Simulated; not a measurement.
# SiS2 (I-42d): from the cell to its phonons

Aim: the phonons of SiS2 (I-42d) at a cell relaxed beforehand at this level.

Main program and level: unnamed code; DFT PBEsol+D3(BJ), scalar-relativistic, plane waves, PAW.

## Step 1: The starting structure

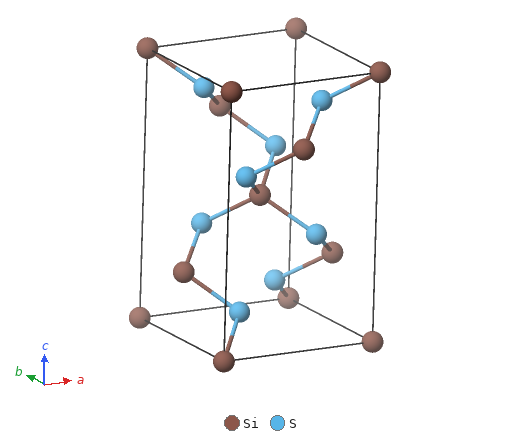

The starting structure, seen slightly off an axis (silicon brown, sulfur blue). This picture shows the conventional cell, with its axes. Bonds to atoms that aren't drawn are left out. Some periodic images of atoms are drawn too.

Coordinates:

```cif
data_structure
_symmetry_space_group_name_H-M 'P 1'
_symmetry_Int_Tables_number 1
_cell_length_a 5.7365
_cell_length_b 5.7365
_cell_length_c 5.7365
_cell_angle_alpha 125.076
_cell_angle_beta 125.076
_cell_angle_gamma 81.412
_cell_volume 121.74
loop_
_atom_site_label
_atom_site_type_symbol
_atom_site_fract_x
_atom_site_fract_y
_atom_site_fract_z
_atom_site_occupancy
Si1 Si 0.00000 0.00000 0.00000 1
Si2 Si 0.75000 0.25000 0.50000 1
S3 S 0.37500 0.36517 0.49017 1
S4 S 0.63483 0.12500 0.00983 1
S5 S 0.87500 0.88483 0.50983 1
S6 S 0.11517 0.62500 0.99017 1
```

## Step 2: Modes at Γ

The cell comes from relaxations at this level that are not shown. The zone centre is the only wavevector solved here; it holds the modes that light can see, as far as symmetry allows. The response to a homogeneous field gives the Born charges and the dielectric tensor, and its change with displacement the Raman tensors.

File input.yaml:

```yaml
crystal:
  lattice:
    - [-2.6454483323, 2.6454483323, 4.3486795926]
    - [2.6454483323, -2.6454483323, 4.3486795926]
    - [2.6454483323, 2.6454483323, -4.3486795926]
  atoms:
    - { symbol: Si, position: [0.0, 0.0, 0.0] }
    - { symbol: Si, position: [0.75, 0.25, 0.5] }
    - { symbol: S, position: [0.375, 0.3651654536, 0.4901654536] }
    - { symbol: S, position: [0.6348345464, 0.125, 0.0098345464] }
    - { symbol: S, position: [0.875, 0.8848345464, 0.5098345464] }
    - { symbol: S, position: [0.1151654536, 0.625, 0.9901654536] }
kpoints:
  mp_grid: { grid: [8, 8, 8] }
hamiltonian:
  xc: pbesol
  dispersion: d3bj
scf:
  occupations: { method: fixed }
output:
  eigenvalues: true
phonons:
  method: dfpt
  dielectric: true
  rigid_motions: translations
  raman: true
```

Started as:

```bash
$ dft run input.yaml --threads 4 --pin off --max-ram 7168MiB --backend cpu --events-out ev --progress --plain --runs-dir out
```

Numbers of over 12 decimals in the logs are rounded to 6 here.

The log of the run:

```text
Engine: dft, aarch64-unknown-linux-gnu
Pseudopotentials: kind: paw
Pseudopotential: Si, paw, valence charge 4, recommended cutoff 420 eV (normal), Si.paw
Pseudopotential: S, paw, valence charge 6, recommended cutoff 420 eV (normal), S.paw
Functional definition: PBEsol
  exchange = pbesol_x
  correlation = pbesol_c
Crystal: 6 atoms, lattice volume = 121.735 Å³
Basis set: ecut = 420 eV, 2383 PW (Γ), exchange–correlation on 80×80×80 points (8 copies of the dense FFT grid, shifted against one another)
Bands: 22, of which v1, the nominal top of the filled ones, is band 16 counted from 1 (15 counted from 0)
Symmetry: 8 space group operations
k-points: 260 of 512 (irreducible under 1 space group operation, time reversal used)
Non-local potential: Si, projectors of the file, l = 0: 2, l = 1: 2, l = 2: 2
Non-local potential: S, projectors of the file, l = 0: 2, l = 1: 2, l = 2: 2
PAW form: soft (Blöchl's): semilocal exchange-correlation on the pseudo side does not see the compensation charge
PAW frozen core: Si, regenerated for the run's functional, and the local potential with it (the file was generated under x = pbe(κ = 0.804, μ = 0.219515), c = pbe(β = 0.066725))
PAW frozen core: S, regenerated for the run's functional, and the local potential with it (the file was generated under x = pbe(κ = 0.804, μ = 0.219515), c = pbe(β = 0.066725))
PAW one-centre angular grid: Si, 110 points (default); XC on 64 Gauss nodes
PAW one-centre angular grid: S, 110 points (default); XC on 64 Gauss nodes
Initial density: superposition of atomic densities (neutral atoms: chi_scale 0, normalization atom), corrected by the library's trained network
Initial wavefunctions: pseudopotential atomic-orbital guess
Functional: x = pbesol(κ = 0.804, μ = 0.123457), c = pbesol(β = 0.046)
SCF iter   1: F=—  HF=-4787.893722 eV  |F-HF|=—  |Δ(HF+E_count)|=         —  Δρ=3.81e-3  dr2=2.41e-2  ethr=1.77e-3  ⟨swp⟩=5.3  Hψ=28798  notcnv=0  defer=1030
preconditioner: auto → none  [insulator: Δε(μ)=2.489 eV  Ē_g=10.046 eV  n_scr=14 (ndim 8)  ℏωp=19.0 eV  f_vac=0.000  ε∞_Penn≈4.6]
SCF iter   2: F=—  HF=-4787.886578 eV  |F-HF|=—  |Δ(HF+E_count)|=   7.14e-3  Δρ=1.26e-3  dr2=1.91e-3  ethr=7.54e-5  ⟨swp⟩=2.5  Hψ=11897  notcnv=0  defer=1040
SCF iter   3: F=—  HF=-4787.886872 eV  |F-HF|=—  |Δ(HF+E_count)|=   2.94e-4  Δρ=5.84e-4  dr2=3.59e-4  ethr=5.96e-6  ⟨swp⟩=2.0  Hψ=8885  notcnv=0  defer=1040
SCF iter   4: F=—  HF=-4787.887011 eV  |F-HF|=—  |Δ(HF+E_count)|=   1.39e-4  Δρ=1.54e-4  dr2=2.69e-5  ethr=1.12e-6  ⟨swp⟩=2.0  Hψ=8128  notcnv=0  defer=943
SCF iter   5: F=—  HF=-4787.887022 eV  |F-HF|=—  |Δ(HF+E_count)|=   1.10e-5  Δρ=4.56e-5  dr2=1.22e-6  ethr=8.39e-8  ⟨swp⟩=2.1  Hψ=8112  notcnv=0  defer=462
SCF iter   6: F=—  HF=-4787.887025 eV  |F-HF|=—  |Δ(HF+E_count)|=   2.41e-6  Δρ=4.33e-6  dr2=1.32e-8  ethr=3.81e-9  ⟨swp⟩=2.5  Hψ=10038  notcnv=0  defer=445
SCF iter   7: F=—  HF=-4787.887025 eV  |F-HF|=—  |Δ(HF+E_count)|=   1.57e-8  Δρ=5.23e-7  dr2=3.50e-10  ethr=4.13e-11  ⟨swp⟩=2.0  Hψ=8807  notcnv=0  defer=445
SCF iter   8: F=-4787.887025 eV  HF=-4787.887025 eV  |F-HF|=1.82e-12  |Δ(HF+E_count)|=  1.63e-10  Δρ=6.93e-8  dr2=7.68e-12  ethr=1.00e-12  ⟨swp⟩=14.1  Hψ=41102  notcnv=0
SCF 1 converged in 8 iterations: F = -4787.887025 eV  dr2 = 7.68e-12
[...]
NSCF: frozen V_eff on 3 k-points
DFPT response loops at Γ: preconditioner auto → none (the input reference at scf.mixing.eps_inf says where Resta's filter doesn't serve); β = 0.50; Broyden in place of MSR1
── the response to a field inside a basis, on 8×8×8 k-points: an SCF that follows is theirs, and a resumed run solves both again ──
Bands: 17, of which v1, the nominal top of the filled ones, is band 16 counted from 1 (15 counted from 0)
k-points: 56 of 512 (time reversal used)
[...]
Eigensolver: Dense (56 Hₖ)
[...]
SCF 1 converged in 5 iterations: F = -4787.880390 eV  dr2 = 7.33e-12
[...]
ε∞ (high-frequency dielectric tensor):
        5.854827    -0.000000    -0.000000
       -0.000000     5.854827     0.000000
       -0.000000     0.000000     6.039899
  ε⁰ (static dielectric tensor: ions relaxed, cell fixed):
        7.949479     0.000000    -0.000000
        0.000000     7.949479     0.000000
       -0.000000     0.000000     9.157749
  ε⁰ − ε∞ (ionic part):
        2.094652     0.000000    -0.000000
        0.000000     2.094652     0.000000
       -0.000000     0.000000     3.117850
  softest optical mode at Γ: 126.23 cm⁻¹; the repairs (sum rule, projections) moved no ω² at Γ by more than (0.76 cm⁻¹)²
  Born effective charges Z* (e; rows j = field, columns β = displacement):
    site 0:
         2.91868   -0.97123   -0.00000
         0.97123    2.91868   -0.00000
        -0.00000    0.00000    3.05151
    site 1:
         2.91868    0.97123   -0.00000
        -0.97123    2.91868    0.00000
[...]
site 2:
[...]
site 3:
[...]
site 4:
[...]
-0.00000   -1.92712    0.78876
         0.00000    0.75205   -1.52575
    site 5:
        -1.92712   -0.00000   -0.78876
        -0.00000   -0.99157    0.00000
        -0.75205    0.00000   -1.52575
  Z* charge neutrality: 2.559e-3 e pre-enforcement
  solved inside a basis spanned on kpoints, on 8×8×8 k-points: ε∞ is read to err by 2.4e-2, Z* by 1.5e-2 e (field_mesh: kpoints solves on kpoints); Z* is corrected for what the basis lacks
  Raman tensors (in the event stream and the table raman_tensors.tsv): an entry may err by 9.8e-3 Å², one of the second-order susceptibility by 1.8e-2 pm/V (basis, points and sum rule); their sum over the sites missed zero by 6.483e-5 Å² ahead of its enforcement
  optical modes at Γ without the LO–TO term, one row a degenerate level:
      ω (cm⁻¹)  modes    IR ((D/Å)²/amu)  static Raman (Å⁴/amu)  depolarisation
        126.23      2             0.8022                73.7004           0.750
        176.44      1             0.0000                 0.0000               —
        202.05      1             3.4160                48.8007           0.750
        225.50      2             0.6325                59.3774           0.750
        276.10      1             0.0000                42.0747           0.750
        327.36      1             0.0000               972.5431           0.004
        403.50      1             0.0000                 0.0000               —
        463.01      1            20.2112                55.4892           0.750
        492.97      1             0.0000                28.1477           0.750
        497.40      2            37.8304                16.1053           0.750
        552.02      2             7.1365                11.3159           0.750
  optical modes at Γ + LO–TO along q̂ = [1.0000, 0.0000, 0.0000]:
      ω (cm⁻¹)  modes    IR ((D/Å)²/amu)  static Raman (Å⁴/amu)  depolarisation
        126.23      1             0.4011                36.8502           0.750
        129.80      1             0.2332                26.7301           0.750
        176.44      1             0.0000                 0.0000               —
        202.05      1             3.4160                48.8007           0.750
        225.50      1             0.3162                29.6887           0.750
        227.11      1             0.1876                24.0822           0.750
[...]
403.50      1             0.0000                 0.0000               —
[...]
optical modes at Γ + LO–TO along q̂ = [0.0000, 1.0000, 0.0000]:
      ω (cm⁻¹)  modes    IR ((D/Å)²/amu)  static Raman (Å⁴/amu)  depolarisation
[...]
176.44      1             0.0000                 0.0000               —
[...]
403.50      1             0.0000                 0.0000               —
[...]
optical modes at Γ + LO–TO along q̂ = [0.0000, 0.0000, 1.0000]:
      ω (cm⁻¹)  modes    IR ((D/Å)²/amu)  static Raman (Å⁴/amu)  depolarisation
[...]
176.44      1             0.0000                 0.0000               —
[...]
327.36      1             0.0000               972.5431           0.004
        403.50      1             0.0000                 0.0000               —
        492.97      1             0.0000                28.1477           0.750
        497.40      2            37.8304                16.1053           0.750
        524.97      1            21.7816               205.9011           0.750
        552.02      2             7.1365                11.3159           0.750
[key lines of the parts left out:]
SCF converged after 8 iterations
Free energy (F): -4787.887025 eV
Fermi energy:    4.673844 eV
```

The job ended after 20 min (4 threads of Arm Neoverse N1, shared host; peak memory 3 GiB; 42 min of CPU time).

Numbers from this step:

```
gap on the k-mesh                                       : 2.532 eV
volume per atom                                         : 20.29 Å³
sum-rule residual before enforcement                    : 1.74e-5 eV/Å²
miss of the charge sum rule                             : 0.002559 e
estimated error of the dielectric tensor                : 0.02364
estimated error of the Born charges                     : 0.01516 e
point group                                             : -42m
highest optical mode at the zone centre (no LO-TO term) : 552.0 cm⁻¹
lowest optical zone-centre mode                         : 126.2 cm⁻¹
mean high-frequency dielectric constant                 : 5.917
largest Born charge (third of the trace)                : 2.963 e
mean static dielectric constant                         : 8.352
top of the zone-centre spectrum with the field          : 579.1 cm⁻¹
```

Without the LO-TO term. Patterns of degenerate modes are one choice out of their space. Modes at Γ, with each element's share of the kinetic energy:

```csv
mode,frequency (cm⁻¹),symmetry,Si %,S %
1,0.0,acoustic,30,70
2,0.0,acoustic,30,70
3,0.0,acoustic,30,70
4,126.2,E,6,94
5,126.2,E,6,94
6,176.4,A2,0,100
7,202.1,B2,26,74
8,225.5,E,42,58
9,225.5,E,42,58
10,276.1,B1,37,63
11,327.4,A1,0,100
12,403.5,A2,0,100
13,463.0,B2,44,56
14,493.0,B1,63,37
15,497.4,E,56,44
16,497.4,E,56,44
17,552.0,E,66,34
18,552.0,E,66,34
```

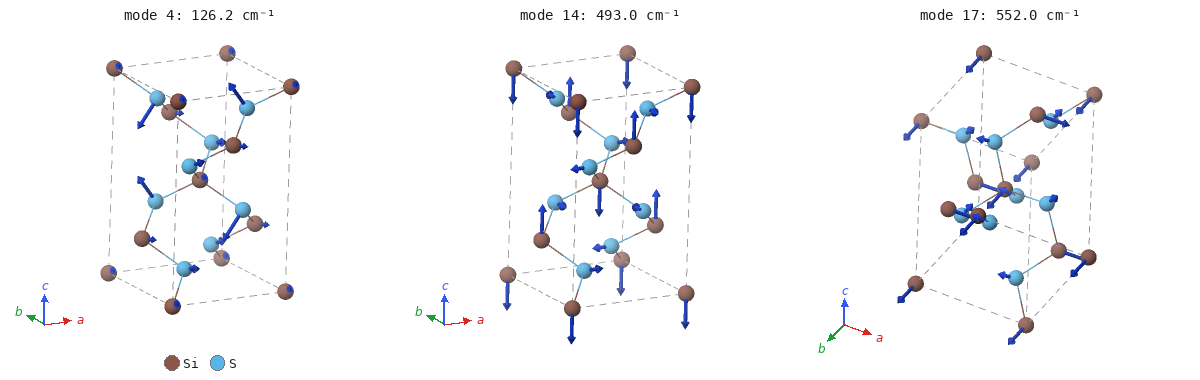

Displacement patterns of modes 4, 14 and 17 at Γ; arrows are exaggerated. Bonds to atoms that aren't drawn are left out. Some periodic images of atoms are drawn too.

Optical modes at the zone centre, without and with the macroscopic field of the longitudinal modes; each column is sorted by frequency, so a row need not hold one and the same mode. Modes with and without the field, by row:

```csv
rank among optical modes,no field (cm⁻¹),"q along (1, 0, 0) (cm⁻¹)","q along (0, 0, 1) (cm⁻¹)"
1,126.2,126.2,126.2
2,126.2,129.8,126.2
3,176.4,176.4,176.4
4,202.1,202.1,219.4
5,225.5,225.5,225.5
6,225.5,227.1,225.5
7,276.1,276.1,276.1
8,327.4,327.4,327.4
9,403.5,403.5,403.5
10,463,463,493
11,493,493,497.4
12,497.4,497.4,497.4
13,497.4,533.5,525
14,552,552,552
15,552,579.1,552
```

Born charge (rows field, columns displacement) (e), principal values of the symmetric part by kind of site:

```csv
atom,atoms with these values,low,middle,high,mean
Si1,2,2.92,2.92,3.05,2.96
S3,4,-2.52,-0.99,-0.93,-1.48
```

In full for Si1:

```
 2.92 -0.97  0.00
 0.97  2.92  0.00
 0.00  0.00  3.05
```

High-frequency dielectric tensor:

```
5.85 0.00 0.00
0.00 5.85 0.00
0.00 0.00 6.04
```

Static dielectric tensor (ions relaxed, fixed cell):

```
7.95 0.00 0.00
0.00 7.95 0.00
0.00 0.00 9.16
```

Transverse modes. Infrared lines, with heights relative to the strongest:

```csv
position (cm⁻¹),label,relative intensity
126,E,2.1
176,A2,0.0
202,B2,9.0
226,E,1.7
276,B1,0.0
327,A1,0.0
404,A2,0.0
463,B2,53
493,B1,0.0
497,E,100
552,E,19
```

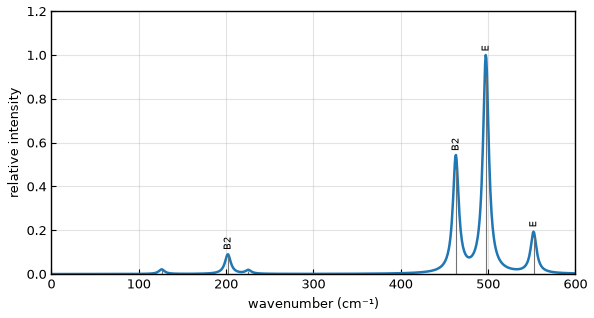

The infrared spectrum, broadened with Lorentzians of width 8 cm⁻¹; bars mark the lines.

Activity x (w_L - w)^4 (n + 1)/w, 532 nm, 300 K; modes without the macroscopic field alone. Raman lines, with heights relative to the strongest:

```csv
position (cm⁻¹),label,relative intensity
126,E,36
176,A2,0.0
202,B2,11
226,E,11
276,B1,5.6
327,A1,100
404,A2,0.0
463,B2,3.5
493,B1,1.6
497,E,0.9
552,E,0.6
```

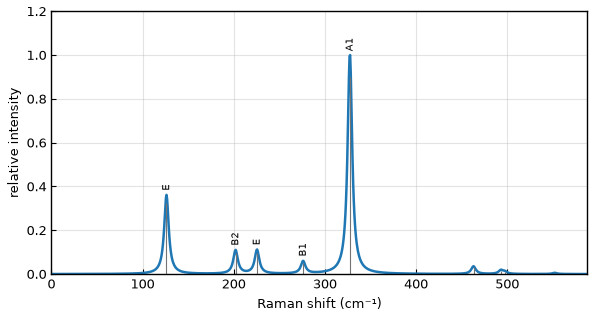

The Raman spectrum, broadened with Lorentzians of width 6 cm⁻¹; bars mark the lines.

Static second-order susceptibility (pm/V), twice the coefficient d of second-harmonic generation. Second order susceptibility, by row:

```csv
field along,xx,yy,zz,yz,xz,xy
x,0,0,0,36.21,0,0
y,0,0,0,0,36.21,0
z,0,0,0,0,0,36.21
```

Before it was imposed, the acoustic sum rule was missed by 1.7e-5 eV/Å² and the charge sum rule by 0.0026 e. Small misses are needed for a sound result but don't prove that mesh and cutoff are converged. The lowest optical mode is real, 126 cm⁻¹.

## Step 3: Isotope substitution, element S, natural mass 32.06 amu

An isotope changes the mass and not the force constants, so no new electronic calculation is needed; the shifts show which modes move this element.

The same force constants with the mass of S changed from 32.060 to 33.968 u (phonopy, no LO-TO term). Both lists are sorted by frequency; levels can cross, so a row need not hold one and the same mode. Modes under 3 cm⁻¹ are left out. Isotope shifts, by row:

```csv
q,rank,natural mass (cm⁻¹),changed mass (cm⁻¹)
0 0 0,4,126.2,122.8
0 0 0,5,126.2,122.8
0 0 0,6,176.4,171.4
0 0 0,7,202.1,197.8
0 0 0,8,225.5,221.7
0 0 0,9,225.5,221.7
0 0 0,10,276.1,271
0 0 0,11,327.4,318
0 0 0,12,403.5,392
0 0 0,13,463,455.6
0 0 0,14,493,487.9
0 0 0,15,497.4,491.2
0 0 0,16,497.4,491.2
0 0 0,17,552,546.8
0 0 0,18,552,546.8
```

A mode of this element alone would shift by -2.85 %. The highest zone-centre frequency without the field goes from 552.0 to 546.8 cm⁻¹ (-0.9 %). The product of the frequency ratios over all optical modes at Γ is 0.751; the product rule, (m/m′)^(3k/2) (M′/M)^(3/2) with k = 4 such atoms and M the mass of the cell, gives 0.751.

## Step 4: Another isotope, element Si, natural mass 28.085 amu

The same for Si, from 28.09 to 29.97 u.

A mode of this element alone would shift by -3.20 %. The highest zone-centre frequency without the field goes from 552.0 to 540.4 cm⁻¹ (-2.1 %). The product of the frequency ratios over all optical modes at Γ is 0.848; the product rule, (m/m′)^(3k/2) (M′/M)^(3/2) with k = 2 such atoms and M the mass of the cell, gives 0.848.

## Step 5: Summary of results

| Quantity | Value |
| --- | --- |
| space group (within 0.01 Å) | I-42d |
| volume per atom | 20.3 Å³ |
| gap on the k-mesh | 2.53 eV |
| highest optical mode at the zone centre (no LO-TO term) | 552 cm⁻¹ |
| top of the zone-centre spectrum with the field | 579 cm⁻¹ |
| lowest optical zone-centre mode | 126 cm⁻¹ |
| mean high-frequency dielectric constant | 5.92 |
| mean static dielectric constant | 8.35 |
| largest Born charge (third of the trace) | 2.96 e |
| imaginary modes at Γ (the only wavevector solved) | none |

**Reading.** The structure is stable against zone-centre distortions, since no mode there is imaginary; other wavevectors were not solved, so zone-boundary instabilities are untested. Without the field, the optical modes at Γ span 126 to 552 cm⁻¹. No dispersion was computed. The highest mode in this list at Γ, 552.0 cm⁻¹, has its largest share on Si (66 % of the kinetic energy). With the macroscopic field of the longitudinal modes the top of the zone-centre spectrum lies at 579 cm⁻¹, against 552 cm⁻¹ without it. Lattice motion raises the mean dielectric constant from 5.917 to 8.352. The strongest infrared line is at 497 cm⁻¹. Averaged over orientations, the strongest Raman line at 532 nm and 300 K is at 327 cm⁻¹, among the modes without the field; their longitudinal partners can be Raman active too. In the phonons the program treats the change of the C6 weights of the dispersion term with coordination only in part. These are harmonic frequencies at zero temperature: anharmonic shifts, linewidths and thermal expansion are left out.

[Logs are printed without paths, hosts, clocks, repeated set-up lines and the standing remarks that a program may print on its own settings, such as how far it seeks lower states.]

[Hosts, paths, dates, database ids (printed as entryN), source tags and the programs' standing remarks are cut or masked in the printed files.]
